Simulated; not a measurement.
**Single-point calculation of Cu**

- system: Cu (1 atom in the cell)
- method: DFT, PBEsol, plane waves, PAW, no spin polarisation

The structure derives from an entry of the Crystallography Open Database. Figures and captions count atoms from 1; the log counts them from 0 in places.

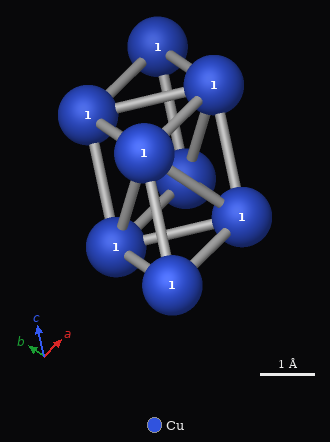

Figure 1. The structure as given in the input (ball-and-stick view of the reduced cell, seen slightly off an axis; atoms are numbered from 1 in the order of the input). An atom can appear more than once, as a periodic image.

**Input file**
```yaml
crystal:
  lattice:
    - [2.4488162424, -2.103e-07, -0.0013356683]
    - [-1.2244083033, 2.1207373906, 0.0]
    - [1.2232468504, 0.7062418983, 2.1020882163]
  atoms:
    - { symbol: Cu, position: [0.0, 0.0, 0.0] }
basis:
  ecutwfc: 420
kpoints:
  mp_grid: { grid: [15, 15, 16] }
hamiltonian:
  xc: pbesol
scf:
  occupations: { method: gaussian, width: 0.2 }
  initial_density: { chi_scale: 0.3 }
output:
  forces: true
  eigenvalues: true
  stress: true
```

Launched with:
```bash
dft run input.yaml --threads 4 --pin off --max-ram 10240MiB --backend cpu --events-out ev --progress --plain --runs-dir out
```

**What the program printed**
```
Engine: dft, x86_64-unknown-linux-gnu
Pseudopotentials: kind: paw
Pseudopotential: Cu, paw, valence charge 19, recommended cutoff 420 eV (normal), Cu.paw
Functional definition: PBEsol
  exchange = pbesol_x
  correlation = pbesol_c
Crystal: 1 atoms, lattice volume = 10.921 Å³
Basis set: ecut = 420 eV, 211 PW (Γ), exchange–correlation on 36×36×36 points (8 copies of the dense FFT grid, shifted against one another)
Bands: 14, of which v1, the nominal top of the filled ones, is band 10 counted from 1 (9 counted from 0)
Symmetry: 4 space group operations
Space group: C2/m (ITA 12), of the structure as read, at distance tolerance 2.2e-5 Å
k-points: 968 of 3600
Non-local potential: Cu, projectors of the file, l = 0: 3, l = 1: 2, l = 2: 3, l = 3: 1
PAW form: soft (Blöchl's): semilocal exchange-correlation on the pseudo side does not see the compensation charge
PAW frozen core: Cu, regenerated for the run's functional, and the local potential with it (the file was generated under x = pbe(κ = 0.804, μ = 0.2195149727645171), c = pbe(β = 0.06672455060314922))
PAW one-centre angular grid: Cu, 590 points (default); XC on 64 Gauss nodes
Initial density: superposition of atomic densities (chi_scale 0.3, normalization cell)
Initial wavefunctions: pseudopotential atomic-orbital guess
Functional: x = pbesol(κ = 0.804, μ = 0.12345679012345678), c = pbesol(β = 0.046)
SCF iter   1: F=—  HF=-6589.873837 eV  |F-HF|=—  |Δ(HF+E_count)|=         —  Δρ=2.97e-1  dr2=5.78e0  ethr=3.10e-3  ⟨swp⟩=4.8  Hψ=65745  notcnv=0
preconditioner: auto → none  [metal: Δε(μ)=0.004 eV  Ē_g=16.706 eV  σ=0.200 eV  W_gap=0.01  n_scr=2 (ndim 8)  ℏωp=37.3 eV  f_vac=0.000  D(μ)=0.51/eV (n_scr^D=0)  sad-step TF]
SCF iter   2: F=—  HF=-6589.062687 eV  |F-HF|=—  |Δ(HF+E_count)|=   8.11e-1  Δρ=1.42e-1  dr2=1.46e0  ethr=3.10e-3  ⟨swp⟩=2.7  Hψ=30065  notcnv=0  defer=288
SCF iter   3: F=—  HF=-6588.769913 eV  |F-HF|=—  |Δ(HF+E_count)|=   2.93e-1  Δρ=2.98e-2  dr2=6.09e-2  ethr=3.10e-3  ⟨swp⟩=2.1  Hψ=21415  notcnv=0  defer=288
SCF iter   4: F=—  HF=-6588.756132 eV  |F-HF|=—  |Δ(HF+E_count)|=   1.38e-2  Δρ=1.57e-3  dr2=9.86e-5  ethr=3.21e-4  ⟨swp⟩=1.4  Hψ=20870  notcnv=0  defer=302
SCF iter   5: F=—  HF=-6588.756695 eV  |F-HF|=—  |Δ(HF+E_count)|=   5.63e-4  Δρ=6.19e-4  dr2=2.51e-5  ethr=5.19e-7  ⟨swp⟩=2.0  Hψ=23550  notcnv=0  defer=302
SCF iter   6: F=-6588.756689 eV  HF=-6588.756689 eV  |F-HF|=4.07e-8  |Δ(HF+E_count)|=   6.17e-6  Δρ=2.73e-5  dr2=4.47e-8  ethr=5.26e-10  ⟨swp⟩=5.4  Hψ=67259  notcnv=0
SCF 1 converged in 6 iterations: F = -6588.756689 eV  dr2 = 4.47e-8
  greatest PAW one-centre occupation: 1.000 electrons in one spin orbital (limit 2), on the Cu atom at site 0 (counted from 0), in its partial waves of l = 0
```

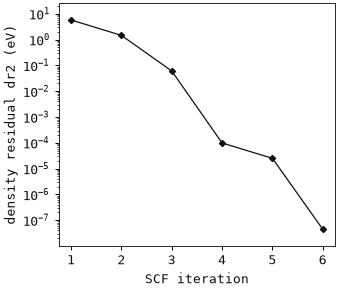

Figure 2. Convergence of the self-consistent field: density residual dr2 against the SCF iteration. The residual falls at every step.

```
SCF converged after 6 iterations
Free energy (F): -6588.756689 eV
Harris-Foulkes:  -6588.756689 eV  (|F-HF|=4.07e-8)
Internal energy: -6588.751400 eV  (E = F + TS)
E sigma→0 (E₀):  -6588.754044 eV
Entropy (-TS):   -0.005289 eV (-5.289 meV/atom)
Fermi energy:    18.354678 eV
--- Per-component energies (eV) ---
  E_band       = -332.220860
  E_kinetic    = 301.218512
  E_local      = -3906.764411  (includes V_loc(G=0)·N_el)
  E_nonlocal   = 390.748830
  E_hartree    = 1723.315783
  E_xc         = -89.772305
  E_vxc        = -116.383795  (∫ρ·V_xc dr)
  E_paw        = -1625.393273  (= ΣΔE_a)
  E_vpaw       = -447.654417  (= ΣTr[D̂ρ^β])
  E_aug_tail   = 0.000250  (compensation charges beyond the density's cutoff)
  E_ewald      = -3382.310989
  E_core_change = 0.206202  (= ΣΔE_core)
  E_smearing   = -0.005289  (= −TS)
  E_closure    = -0.000000  (closes the sum)
  Σ components = -6588.756689   (vs F -6588.756689, Δ=0.00e0)
--- Forces (eV/Å), atoms counted from 1 ---
  atom   1  Cu     0.00000000     0.00000000    -0.00000000
  max |Σ_I F_I| component: 1.23e-32 eV/Å
--- Stress (GPa, compression-positive) ---
       10.669023       0.054539       0.003768
        0.054539      10.606047       0.002175
        0.003772       0.002178      -0.079704
  P = ⅓ Tr σ = 7.0651 GPa (70.651 kbar)
--- Band table (eV; the first three rows and the last of 968) ---
  k-point 0: bands = ["-94.1193", "-51.5643", "-51.5642", "-51.5483", "8.2705", "14.8783", "15.1527", "15.1537", "16.0480", "16.0531", "40.9128", "43.6320", "45.5185", "45.5447"]
  k-point 1: bands = ["-94.1186", "-51.5649", "-51.5648", "-51.5531", "8.4106", "14.8510", "15.1705", "15.1716", "16.0462", "16.0510", "39.2961", "43.0937", "45.1088", "45.1322"]
  k-point 2: bands = ["-94.1169", "-51.5668", "-51.5667", "-51.5666", "8.8244", "14.7793", "15.2111", "15.2121", "16.0527", "16.0566", "36.2676", "42.8540", "44.4035", "44.4221"]
  k-point 967: bands = ["-94.0966", "-51.7211", "-51.5971", "-51.5680", "12.8723", "14.8917", "15.1547", "16.2270", "16.6058", "17.8518", "22.7743", "39.1066", "39.9246", "40.1755"]
```

**Results in brief**

| quantity | value |
| --- | --- |
| outcome | converged |
| space group (tolerance 0.01 Å) | R-3m (166) |
| electrons treated | 19 |
| free energy | −6588.7567 eV |
| Fermi energy | 18.355 eV |
| gap on the k-point mesh | none (metallic) |
| pressure | 7.07 GPa |
| largest force (length of the vector) | under 0.001 eV/Å |
| hardware | 4 threads of Intel Xeon @ 2.50GHz (Skylake/Cascade Lake), 32 GiB of memory available, shared host |
| wall time | 2.8 s (CPU time 9.5 s) |
| peak memory | 0.47 GiB |

**Remarks**

Settings chosen away from the usual ones: scf.initial_density.chi_scale set to 0.3; scf.occupations.width set to 0.2 (from 0.1). These settings are looser than, or depart from, a standard set-up, so the numbers are not reference values for this system.
